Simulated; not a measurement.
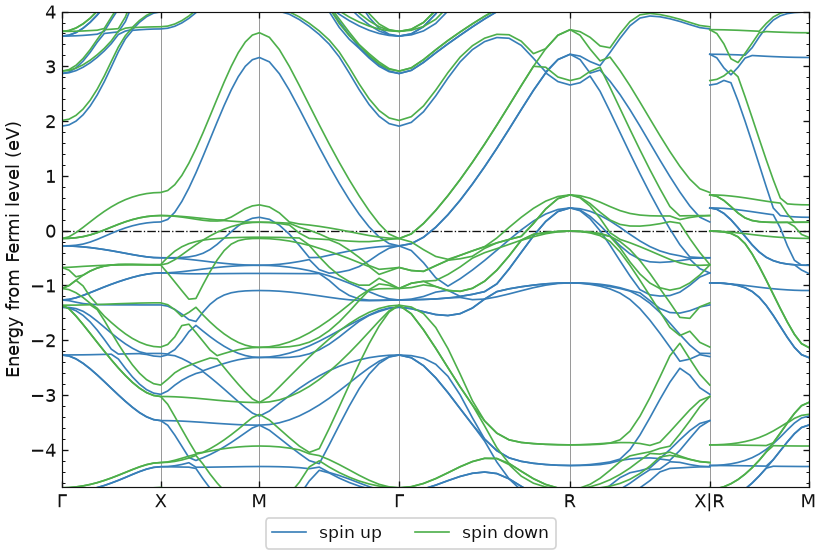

Band structure. Energies are counted from the Fermi level.

Which Bravais lattice do the labels of the path belong to?

Answer. A simple cubic lattice: the path Γ–X–M–Γ–R–X|R–M runs through the special points of its Brillouin zone.

Structure: CaCoS₃, space group Pm-3m, 5 atoms in the cell.

Method: DFT PBE, scalar-relativistic, plane waves, PAW, spin-polarised, 8×8×8 k mesh, Gaussian smearing of 0.1 eV.

Metal, semiconductor or insulator?

Answer. A metal: bands cross the Fermi level along this path.

Which levels at X lie nearest to the Fermi level?

Answer. At X the nearest levels lie 0.49 eV below and 0.16 eV above the Fermi level.

On which lines of the path do bands cross the Fermi level?

Answer. Bands cross the Fermi level on every line of the path.

The structure is an invented one, so it need not be a known or stable phase.

The run behind this (5 atoms in its input, 3 SCF iterations) took 66 s of wall time on one thread of Arm Neoverse V1, with a peak memory of 0.5 GiB. The host was shared, so the time is rough. The program was a development build.
